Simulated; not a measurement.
Run report: Zn17CoS18 (charge +1), single-point calculation (part 1 of 2)

- system: Zn17CoS18 (defect cell, 36 atoms in the cell, total charge +1)
- method: DFT, LDA, plane waves, PAW, spin-polarised

The structure derives from a Materials Project entry. Figures and captions count atoms from 1; the log counts them from 0 in places.

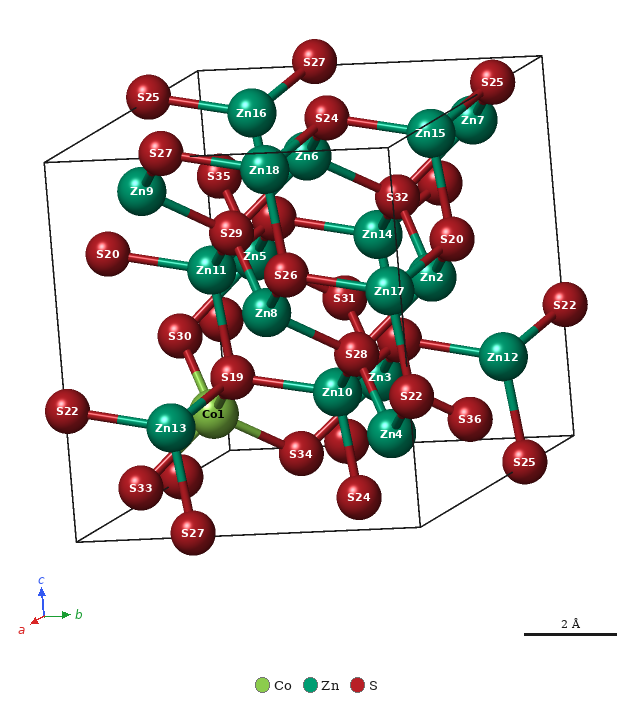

Figure 1. The input geometry (ball-and-stick view of the cell of the calculation, seen slightly off an axis; atoms are numbered from 1 in the order of the input). An atom can appear more than once, as a periodic image. Near neighbours in the periodic cell (some may lie outside the picture): Co has 4 S at 2.27 to 2.28 Å; Zn has 4 S at 2.35 to 2.40 Å; S has 1 Co at 2.27 to 2.28 Å and 3 Zn at 2.39 to 2.40 Å; S has 4 Zn at 2.35 to 2.36 Å.

**The input**
```yaml
crystal:
  lattice:
    - [-5.766100406, -3.3290596215, 6.3046430618]
    - [5.7661004059, -3.3290596216, 6.3046430618]
    - [1.0e-10, 6.6581192431, 6.3046430618]
  atoms:
    - { symbol: Co, position: [0.5550855131, 0.2215047545, 0.2220597486], spin: 3.0 }
    - { symbol: Zn, position: [0.55735785, 0.8879552693, 0.5562173835] }
    - { symbol: Zn, position: [0.2215495479, 0.5556741309, 0.2243085885] }
    - { symbol: Zn, position: [0.8892519742, 0.8879626431, 0.2243075536] }
    - { symbol: Zn, position: [0.2215524143, 0.2237623824, 0.5562250791] }
    - { symbol: Zn, position: [0.5573586838, 0.5556756623, 0.8885063671] }
    - { symbol: Zn, position: [0.2222932191, 0.8887010322, 0.8892535929] }
    - { symbol: Zn, position: [0.8893793583, 0.5557855156, 0.5563274147] }
    - { symbol: Zn, position: [0.8892615091, 0.2237601965, 0.8885189242] }
    - { symbol: Zn, position: [0.6100770614, 0.61093534, 0.2770374191] }
    - { symbol: Zn, position: [0.6100796603, 0.2764783493, 0.6115126901] }
    - { symbol: Zn, position: [0.2783287014, 0.944728824, 0.2768276764] }
    - { symbol: Zn, position: [0.9445565705, 0.2764727012, 0.2770335806] }
    - { symbol: Zn, position: [0.2773190149, 0.6111959197, 0.6117363403] }
    - { symbol: Zn, position: [0.6098754206, 0.9447279324, 0.9452801162] }
    - { symbol: Zn, position: [0.2783166885, 0.2762874508, 0.9452684991] }
    - { symbol: Zn, position: [0.9447902623, 0.9437226629, 0.6117414363] }
    - { symbol: Zn, position: [0.9447833659, 0.6111944114, 0.944275704] }
    - { symbol: S, position: [0.6756371492, 0.3420272156, 0.3425895343] }
    - { symbol: S, position: [0.6807961694, 0.0133198685, 0.6812670899] }
    - { symbol: S, position: [0.346921734, 0.6807185791, 0.3477450708] }
    - { symbol: S, position: [0.0143143438, 0.0133161841, 0.3477480161] }
    - { symbol: S, position: [0.3469226989, 0.3472056703, 0.6812618398] }
    - { symbol: S, position: [0.6807918721, 0.6807198845, 0.0138799301] }
    - { symbol: S, position: [0.3468930957, 0.0133025411, 0.013847739] }
    - { symbol: S, position: [0.0136946288, 0.6800969306, 0.6806520778] }
    - { symbol: S, position: [0.0143113012, 0.3472043913, 0.0138762368] }
    - { symbol: S, position: [0.7354022074, 0.734377081, 0.4023571192] }
    - { symbol: S, position: [0.7354091241, 0.4018112916, 0.7349301427] }
    - { symbol: S, position: [0.4078201413, 0.0742227376, 0.3970104749] }
    - { symbol: S, position: [0.0679767714, 0.4018080659, 0.4023592633] }
    - { symbol: S, position: [0.4025941266, 0.7357645423, 0.7363178551] }
    - { symbol: S, position: [0.7300475688, 0.0742231937, 0.0747791725] }
    - { symbol: S, position: [0.407819168, 0.3964580027, 0.0747755857] }
    - { symbol: S, position: [0.0693554328, 0.06900469, 0.736318317] }
    - { symbol: S, position: [0.0693570905, 0.7357670836, 0.0695522121] }
  host:
    lattice:
      - [3.8440669373, 0.0, 0.0]
      - [-1.9220334686, 3.3290596216, 0.0]
      - [0.0, 0.0, 6.3046430618]
    atoms:
      - { symbol: Zn, position: [0.3333333333, 0.6666666667, 0.0002666736] }
      - { symbol: Zn, position: [0.6666666667, 0.3333333333, 0.5002666736] }
      - { symbol: S, position: [0.3333333333, 0.6666666667, 0.3747333264] }
      - { symbol: S, position: [0.6666666667, 0.3333333333, 0.8747333264] }
total_charge: 1
basis:
  ecutwfc: 420
  xc_grid: 1
kpoints:
  mp_grid: { grid: [2, 2, 2], shift: [0.5, 0.5, 0.5] }
hamiltonian:
  xc: lda
scf:
  occupations: { method: gaussian, width: 0.01 }
output:
  forces: true
  eigenvalues: true
magnetization:
  spin_polarized: true
```

Launched with:
```bash
dft run input.yaml --threads 4 --pin off --max-ram 10240MiB --backend cpu --events-out ev --progress --plain --runs-dir out
```

**What the program printed**
```
Warning: at least one further symmetry operation maps every atom of the structure, as the run holds it, onto an atom to within 2.55e-5 (fractional), and is not used: no operation is sought that the atoms, as the run holds them, miss by more than 2.00e-5, twice crystal.symmetry.tolerance (1.0e-5). The run uses 1 unitary operations. The run imposes no operation that its atoms and lattice do not hold. Figures that only the operations left out would make equal are not made equal, and some can differ by far more than the structure misses those operations by: interpolated phonon frequencies and what the tetrahedron methods give by atom among them (crystal.symmetry.tolerance lists what is known). If the more symmetric structure is meant (of a frozen-density pass: in the run whose state it reads), write the positions to more decimals or symmetrise them. If the atoms are displaced on purpose, the operation is rightly left out
Engine: dft, x86_64-unknown-linux-gnu
Pseudopotentials: kind: paw
Pseudopotential: Co, paw, valence charge 17, recommended cutoff 420 eV (normal), Co.paw
Pseudopotential: Zn, paw, valence charge 12, recommended cutoff 420 eV (normal), Zn.paw
Pseudopotential: S, paw, valence charge 6, recommended cutoff 420 eV (normal), S.paw
Functional definition: SPW92
  exchange = slater_x
  correlation = pw_c
Crystal: 36 atoms, lattice volume = 726.132 Å³
Basis set: ecut = 420 eV, 14223 PW (Γ)
Bands: 202, of which v1, the nominal top of the filled ones, is band 164 counted from 1 (163 counted from 0)
Symmetry: 1 space group operations
Space group: P1 (ITA 1), of the structure as read, at distance tolerance 9.0e-5 Å
Magnetic group: BNS 1.1 (UNI 1), of the structure as read, at distance tolerance 9.0e-5 Å
k-points: 4 of 8 (time reversal used)
Non-local potential: Co, projectors of the file, l = 0: 3, l = 1: 2, l = 2: 3, l = 3: 1
Non-local potential: Zn, projectors of the file, l = 0: 2, l = 1: 2, l = 2: 3, l = 3: 1
Non-local potential: S, projectors of the file, l = 0: 2, l = 1: 2, l = 2: 2
PAW form: soft (Blöchl's): semilocal exchange-correlation on the pseudo side does not see the compensation charge
PAW frozen core: Co, regenerated for the run's functional, and the local potential with it (the file was generated under x = pbe(κ = 0.804, μ = 0.2195149727645171), c = pbe(β = 0.06672455060314922))
PAW frozen core: Zn, regenerated for the run's functional, and the local potential with it (the file was generated under x = pbe(κ = 0.804, μ = 0.2195149727645171), c = pbe(β = 0.06672455060314922))
PAW frozen core: S, regenerated for the run's functional, and the local potential with it (the file was generated under x = pbe(κ = 0.804, μ = 0.2195149727645171), c = pbe(β = 0.06672455060314922))
PAW one-centre angular grid: Co, 590 points (default); XC on 64 Gauss nodes
PAW one-centre angular grid: Zn, 590 points (default); XC on 64 Gauss nodes
PAW one-centre angular grid: S, 110 points (default); XC on 64 Gauss nodes
Initial density: superposition of atomic densities (chi_scale 0.1, normalization cell, long waves kept (reshape's long-wave potential 0.20 eV rms))
Starting moments: Σ|m| = 3 μB on 1 of 36 sites
Initial wavefunctions: pseudopotential atomic-orbital guess
Functional: x = slater, c = lda
SCF iter   1: F=—  HF=-75936.210155 eV  |F-HF|=—  |Δ(HF+E_count)|=         —  Δρ=2.61e-2 (↑2.41e-2 ↓2.61e-2)  dr2=1.30e1  dr2_m=1.42e-1  M=4.000 μB ∫|m|=4.002 μB  β_m=0.30  ethr=3.10e-3  ⟨swp⟩=6.0  Hψ=5966  notcnv=0  defer=46
Mixer restart at iter 1: flushing history
preconditioner: auto → Resta (q_TF=auto, 2.390 Å⁻¹)  ε∞=6.1  [insulator: Δε(μ)=0.041 eV  Ē_g=10.938 eV  σ=0.010 eV  W_gap=0.52  n_scr=178 (ndim 8)  ℏωp=24.7 eV  f_vac=0.009  D(μ)=31.73/eV (n_scr^D=268)  ε∞_Penn≈6.1]
spin=Collinear: Resta preconditioning applied to the charge; magnetization (m = ρ↑ − ρ↓) channel mixes plain (no charge-response kernel on spin).
SCF iter   2: F=—  HF=-75933.385254 eV  |F-HF|=—  |Δ(HF+E_count)|=    2.82e0  Δρ=1.33e-2 (↑1.33e-2 ↓1.33e-2)  dr2=3.97e0  dr2_m=4.64e-2  M=4.000 μB ∫|m|=4.002 μB  β_m=0.41  ethr=3.10e-3  ⟨swp⟩=3.0  Hψ=3059  notcnv=0  defer=245
preconditioner: auto → Kerker (q_TF=auto, 2.390 Å⁻¹)  [metal: Δε(μ)=0.000 eV  Ē_g=10.570 eV  σ=0.010 eV  W_gap=0.00  n_scr=178 (ndim 8)  ℏωp=24.7 eV  f_vac=0.011  D(μ)=28.21/eV (n_scr^D=226)]
spin=Collinear: Kerker preconditioning applied to the charge; magnetization (m = ρ↑ − ρ↓) channel mixes plain (no charge-response kernel on spin).
SCF iter   3: F=—  HF=-75932.655773 eV  |F-HF|=—  |Δ(HF+E_count)|=   7.29e-1  Δρ=6.65e-3 (↑6.65e-3 ↓6.59e-3)  dr2=1.07e0  dr2_m=4.89e-2  M=4.000 μB ∫|m|=4.004 μB  β_m=0.52  ethr=1.21e-3  ⟨swp⟩=2.5  Hψ=2776  notcnv=0  defer=245
SCF iter   4: F=—  HF=-75932.518737 eV  |F-HF|=—  |Δ(HF+E_count)|=   1.37e-1  Δρ=1.10e-2 (↑2.77e-3 ↓1.10e-2)  dr2=7.91e-1  dr2_m=2.69e-1  M=3.310 μB ∫|m|=3.365 μB  β_m=0.76  ethr=3.25e-4  ⟨swp⟩=3.1  Hψ=2813  notcnv=0  defer=245
SCF iter   5: F=—  HF=-75932.682025 eV  |F-HF|=—  |Δ(HF+E_count)|=   1.63e-1  Δρ=4.61e-3 (↑4.61e-3 ↓4.39e-3)  dr2=2.85e-1  dr2_m=6.67e-4  M=3.392 μB ∫|m|=3.432 μB  β_m=0.66  ethr=2.41e-4  ⟨swp⟩=3.0  Hψ=3261  notcnv=0  defer=245
SCF iter   6: F=—  HF=-75932.508272 eV  |F-HF|=—  |Δ(HF+E_count)|=         —  Δρ=6.37e-3 (↑1.44e-3 ↓6.37e-3)  dr2=2.20e-1  dr2_m=8.11e-2  M=3.450 μB ∫|m|=3.478 μB  β_m=0.66  ethr=8.70e-5  ⟨swp⟩=3.0  Hψ=2926  notcnv=0  defer=245
Mixer restart at iter 6: flushing history
SCF iter   7: F=—  HF=-75932.585703 eV  |F-HF|=—  |Δ(HF+E_count)|=   7.74e-2  Δρ=3.01e-3 (↑3.01e-3 ↓8.29e-4)  dr2=3.69e-2  dr2_m=1.43e-2  M=3.418 μB ∫|m|=3.454 μB  β_m=0.67  ethr=6.72e-5  ⟨swp⟩=2.6  Hψ=3249  notcnv=0  defer=245
SCF iter   8: F=—  HF=-75932.565089 eV  |F-HF|=—  |Δ(HF+E_count)|=   2.06e-2  Δρ=5.14e-3 (↑8.35e-4 ↓5.14e-3)  dr2=2.11e-1  dr2_m=4.18e-2  M=3.722 μB ∫|m|=3.733 μB  β_m=0.21  ethr=1.12e-5  ⟨swp⟩=3.0  Hψ=3025  notcnv=0  defer=245  recentre
SCF iter   9: F=—  HF=-75932.564395 eV  |F-HF|=—  |Δ(HF+E_count)|=   6.95e-4  Δρ=1.47e-3 (↑1.47e-3 ↓4.82e-4)  dr2=1.70e-2  dr2_m=2.26e-3  M=3.503 μB ∫|m|=3.530 μB  β_m=0.51  ethr=1.12e-5  ⟨swp⟩=3.5  Hψ=3186  notcnv=0  defer=245
SCF iter  10: F=—  HF=-75932.557802 eV  |F-HF|=—  |Δ(HF+E_count)|=   6.59e-3  Δρ=1.99e-4 (↑1.93e-4 ↓1.99e-4)  dr2=5.13e-3  dr2_m=5.08e-5  M=3.519 μB ∫|m|=3.546 μB  β_m=0.49  ethr=5.17e-6  ⟨swp⟩=2.5  Hψ=3092  notcnv=0  defer=245
SCF iter  11: F=—  HF=-75932.557192 eV  |F-HF|=—  |Δ(HF+E_count)|=   6.10e-4  Δρ=5.18e-4 (↑1.57e-4 ↓5.18e-4)  dr2=4.50e-3  dr2_m=5.39e-4  M=3.497 μB ∫|m|=3.525 μB  β_m=0.56  ethr=1.57e-6  ⟨swp⟩=2.0  Hψ=2968  notcnv=0  defer=245
SCF iter  12: F=—  HF=-75932.557056 eV  |F-HF|=—  |Δ(HF+E_count)|=   1.35e-4  Δρ=1.98e-4 (↑1.69e-4 ↓1.98e-4)  dr2=4.52e-4  dr2_m=1.88e-4  M=3.488 μB ∫|m|=3.517 μB  β_m=0.63  ethr=1.37e-6  ⟨swp⟩=2.0  Hψ=1995  notcnv=0  defer=245
SCF iter  13: F=—  HF=-75932.557004 eV  |F-HF|=—  |Δ(HF+E_count)|=   5.23e-5  Δρ=6.95e-5 (↑6.95e-5 ↓4.86e-5)  dr2=8.59e-5  dr2_m=1.01e-5  M=3.492 μB ∫|m|=3.521 μB  β_m=0.81  ethr=1.38e-7  ⟨swp⟩=2.0  Hψ=2944  notcnv=0  defer=245
SCF iter  14: F=—  HF=-75932.557000 eV  |F-HF|=—  |Δ(HF+E_count)|=   3.80e-6  Δρ=2.96e-5 (↑2.39e-5 ↓2.96e-5)  dr2=1.28e-5  dr2_m=3.27e-6  M=3.489 μB ∫|m|=3.519 μB  β_m=0.81  ethr=2.62e-8  ⟨swp⟩=2.0  Hψ=2929  notcnv=0  defer=245
SCF iter  15: F=—  HF=-75932.557000 eV  |F-HF|=—  |Δ(HF+E_count)|=   1.33e-7  Δρ=1.61e-5 (↑1.61e-5 ↓1.41e-5)  dr2=7.13e-6  dr2_m=1.47e-7  M=3.489 μB ∫|m|=3.519 μB  β_m=0.73  ethr=3.89e-9  ⟨swp⟩=2.0  Hψ=2753  notcnv=0  defer=245
SCF iter  16: F=—  HF=-75932.556999 eV  |F-HF|=—  |Δ(HF+E_count)|=   1.05e-6  Δρ=1.58e-5 (↑6.99e-6 ↓1.58e-5)  dr2=4.67e-6  dr2_m=2.07e-7  M=3.489 μB ∫|m|=3.519 μB  β_m=0.82  ethr=2.17e-9  ⟨swp⟩=2.0  Hψ=2730  notcnv=0  defer=245
SCF iter  17: F=—  HF=-75932.556999 eV  |F-HF|=—  |Δ(HF+E_count)|=   9.09e-9  Δρ=4.08e-6 (↑3.87e-6 ↓4.08e-6)  dr2=5.57e-7  dr2_m=1.39e-9  M=3.489 μB ∫|m|=3.519 μB  β_m=0.72  ethr=1.42e-9  ⟨swp⟩=2.0  Hψ=2753  notcnv=0  defer=245
SCF iter  18: F=—  HF=-75932.556999 eV  |F-HF|=—  |Δ(HF+E_count)|=   2.00e-7  Δρ=6.85e-6 (↑1.74e-6 ↓6.85e-6)  dr2=4.76e-7  dr2_m=6.07e-8  M=3.489 μB ∫|m|=3.519 μB  β_m=0.78  ethr=1.70e-10  ⟨swp⟩=2.0  Hψ=2932  notcnv=0  defer=245
SCF iter  19: F=—  HF=-75932.556999 eV  |F-HF|=—  |Δ(HF+E_count)|=   1.74e-8  Δρ=2.07e-6 (↑1.03e-6 ↓2.07e-6)  dr2=6.05e-8  dr2_m=1.15e-8  M=3.489 μB ∫|m|=3.519 μB  β_m=0.89  ethr=1.45e-10  ⟨swp⟩=2.0  Hψ=2320  notcnv=0  defer=245
SCF iter  20: F=—  HF=-75932.556999 eV  |F-HF|=—  |Δ(HF+E_count)|=   7.64e-9  Δρ=3.81e-6 (↑1.29e-6 ↓3.81e-6)  dr2=1.47e-7  dr2_m=1.14e-8  M=3.489 μB ∫|m|=3.519 μB  β_m=0.73  ethr=1.84e-11  ⟨swp⟩=2.0  Hψ=2932  notcnv=0  defer=245
SCF iter  21: F=—  HF=-75932.556999 eV  |F-HF|=—  |Δ(HF+E_count)|=   6.75e-9  Δρ=8.99e-7 (↑2.30e-7 ↓8.99e-7)  dr2=1.40e-8  dr2_m=9.18e-10  M=3.489 μB ∫|m|=3.519 μB  β_m=0.75  ethr=1.84e-11  ⟨swp⟩=2.0  Hψ=2932  notcnv=0  defer=245
SCF iter  22: F=-75932.556999 eV  HF=-75932.556999 eV  |F-HF|=1.43e-9  |Δ(HF+E_count)|=  5.24e-10  Δρ=1.80e-7 (↑1.77e-7 ↓1.80e-7)  dr2=1.82e-9  dr2_m=3.81e-12  M=3.489 μB ∫|m|=3.519 μB  ethr=4.27e-12  ⟨swp⟩=12.6  Hψ=7967  notcnv=0
SCF 1 converged in 22 iterations: F = -75932.556999 eV  dr2 = 1.82e-9
  greatest PAW one-centre occupation: 1.003 electrons in one spin orbital (limit 2), on the Co atom at site 0 (counted from 0), in its partial waves of l = 1
```

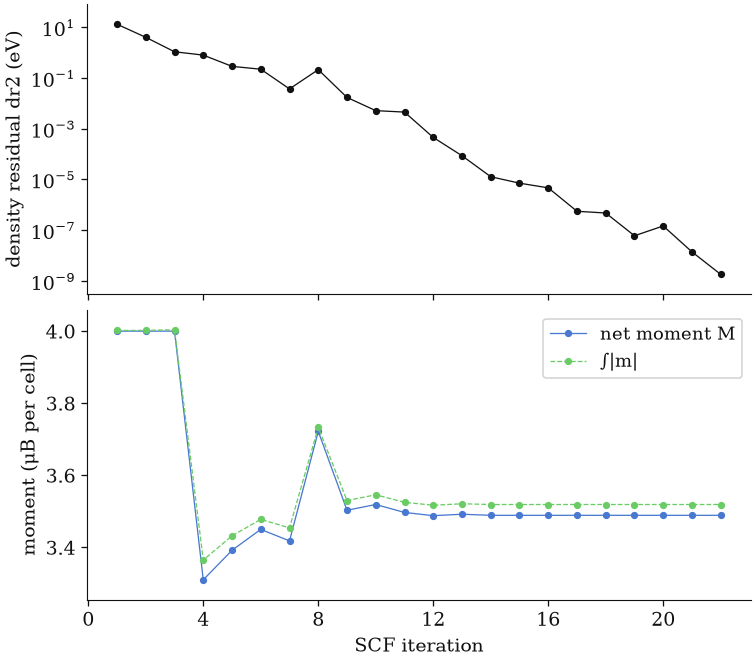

Figure 2. Convergence of the self-consistent field: density residual dr2 and magnetic moment against the SCF iteration. The residual falls unevenly and jumps up by a factor of two or more 2 times on the way down. The net moment goes from 4.0 to 3.5 μB per cell.

```
SCF converged after 22 iterations
Magnetization: 3.4891 μB (165.7445 up, 162.2555 down)
Absolute magnetization: 3.5194 μB (∫|ρ↑−ρ↓|, with the PAW one-centre terms)
Spin contamination: 0.1209 ħ² per cell (⟨S²⟩ above its minimum at these occupations)
Per-site moments (μB) at R_I (Å): [(2.2529904475910105, 0.9380467361502486), (0.007652197838498731, 0.9713336862380975), (0.0076514747639354576, 0.9713451408389612), (0.0076510921691214945, 0.9713355456386918), (0.007649645853258112, 0.971342502361937), (0.007651700292209523, 0.9713485781050489), (-0.0004906338416565299, 0.9717360004080893), (0.0010329693787334202, 0.9699216176318933), (0.007648781973337637, 0.971350886636808), (0.006775663564331533, 0.9696573269429681), (0.006773748334797116, 0.969656900252668), (0.0070431906826959115, 0.9676170647266946), (0.006773847771614189, 0.9696533666675766), (-0.0004412718945863034, 0.9701301613786036), (0.007041226218449219, 0.9676270358285923), (0.0070430531706751984, 0.9676415275202174), (-0.0004413928003173726, 0.9701340988483491), (-0.000441302511392081, 0.9701262966631495), (0.11990151163615381, 0.9404106599930675), (0.006432377348152403, 0.9696595972157365), (0.006433860137368428, 0.9696573269429681), (0.0064327985178528, 0.9696533666675766), (0.006431683806974238, 0.969656900252668), (0.006433663684974514, 0.9696685490073781), (0.0015358919151423813, 0.9676170647266946), (-0.0023112798784421184, 0.9699216176318933), (0.0064316603035343, 0.9696626013209136), (0.009198842619555034, 0.9713336862380975), (0.009198083693259168, 0.9713485781050489), (0.11370011947594563, 0.9380467361502486), (0.009198350260451484, 0.971342502361937), (0.013575748085456807, 0.9717445805729974), (0.11369410615176444, 0.9380981461587653), (0.11371815149732689, 0.9380578271412948), (0.013567691364990319, 0.9717510998383557), (0.013573914809864857, 0.9717360004080893)]
Free energy (F): -75932.556999 eV
Harris-Foulkes:  -75932.556999 eV  (|F-HF|=1.43e-9)
Internal energy: -75932.555474 eV  (E = F + TS)
E sigma→0 (E₀):  -75932.556236 eV
Entropy (-TS):   -0.001525 eV (-0.042 meV/atom)
Fermi energy:    5.262289 eV
--- Per-component energies (eV) ---
  E_band       = -556.830512
  E_kinetic    = 4583.599179
  E_local      = -39636.930725  (includes V_loc(G=0)·N_el)
  E_nonlocal   = 11479.771105
  E_hartree    = 16524.236323
  E_xc         = -4169.776881
  E_vxc        = -2663.175664  (∫ρ·V_xc dr)
  E_paw        = -41555.248186  (= ΣΔE_a)
  E_vpaw       = -7368.556922  (= ΣTr[D̂ρ^β])
  E_aug_tail   = -0.005984  (compensation charges beyond the density's cutoff)
  E_ewald      = -23187.847513
  E_core_change = 29.647209  (= ΣΔE_core)
  E_smearing   = -0.001525  (= −TS)
  E_closure    = -0.000000  (closes the sum)
  E_deformation_potential = 11.679692  (in the stress; not in F)
  Σ components = -75932.556999   (vs F -75932.556999, Δ=0.00e0)
```

Time and hardware: the run behind this (36 atoms in its input) took 36 s of wall time on 4 threads of AMD EPYC 9R45 (Zen 5), with a peak memory of 3.1 GiB. The machine was shared, so the time is rough. The program was a development build.
